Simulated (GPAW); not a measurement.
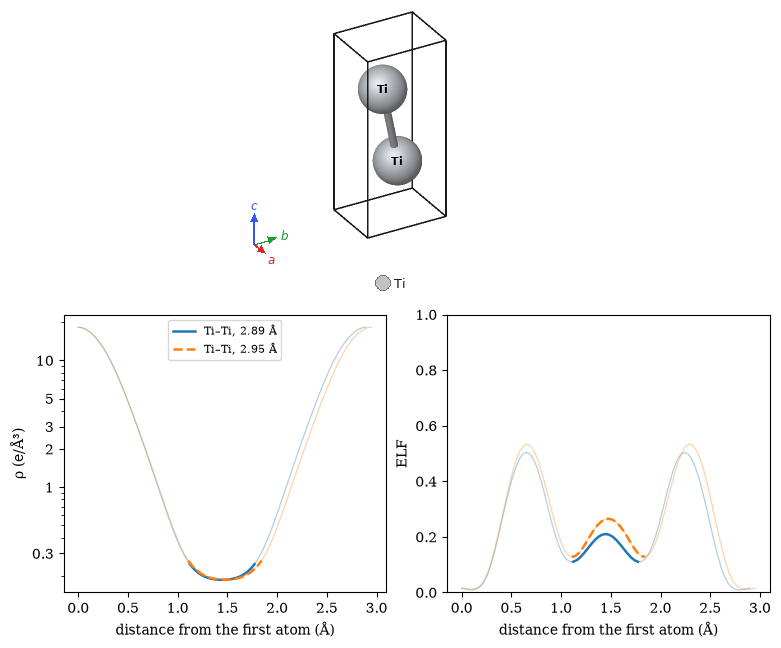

*Ti. Valence electron density and electron localisation function along straight lines between neighbouring atoms. Thin, pale parts lie inside the atomic spheres. The structure is drawn too.*

Space group P6₃/mmc; computed pressure about −8 GPa in this cell.

Level of theory: Kohn-Sham DFT of a periodic cell, PBE with D3(BJ), GPAW PAW data sets (gpaw-data 1.2.1) in GPAW.

Core electrons are frozen (PAW), and the valence fields are smoothed inside the atomic spheres.

Input

```
from ase.calculators.mixing import SumCalculator
from ase.dft.bandgap import bandgap
from ase.io import read, write
from ase.units import Bohr, GPa
from dftd3.ase import DFTD3
from gpaw import GPAW, PW
from gpaw.elf import elf_from_dft_calculation

atoms = read('POSCAR')

calc = GPAW(mode=PW(600),
            xc='PBE',
            kpts={'size': (10, 10, 6), 'gamma': True},
            occupations={'name': 'methfessel-paxton', 'width': 0.1, 'order': 1},
            nbands=24,
            convergence={'density': 1e-05, 'energy': 1e-05},
            maxiter=150,
            txt='gpaw.txt')
atoms.calc = SumCalculator([calc, DFTD3(method='pbe', damping='d3bj')])
energy = atoms.get_potential_energy()
forces = atoms.get_forces()
stress = atoms.get_stress()
calc.write('gs.gpw')
write('result.traj', atoms)
print(f'Energy: {energy:.6f} eV')
print('Forces (eV/A):')
print(forces.round(4))
print('Stress (GPa):', (stress / GPa).round(3))
print('Fermi level:', round(calc.get_fermi_level(), 4), 'eV')
print(f'Gap: {bandgap(calc)[0]:.4f} eV, direct: {bandgap(calc, direct=True)[0]:.4f} eV')

# fields on the real-space grid
write('density.cube', atoms, data=calc.get_pseudo_density() * Bohr**3)
write('potential.cube', atoms, data=calc.get_electrostatic_potential())
write('elf.cube', atoms, data=elf_from_dft_calculation(calc).data)
```

Run with:

```sh
OMP_NUM_THREADS=1 python run.py
```

Below, planes, directions and counts refer to the conventional cell (a = 2.95 Å, b = 2.95 Å, c = 4.68 Å, α = 90.00°, β = 90.00°, γ = 120.00°).

> What can be read from the curves?

Ti–Ti (2.89 Å): ρ is about 0.19 e/Å³ halfway; the ELF is about 0.20 at the midpoint: no shared electron pair shows on this line.
Ti–Ti (2.95 Å): the density is about 0.19 e/Å³ at the midpoint; the ELF is about 0.25 at the midpoint (no shared electron pair shows on this line).

Timing: the GPAW run behind this (2 atoms in its input) needed 43 s on one thread of Arm Neoverse V1. The host was shared with other jobs.
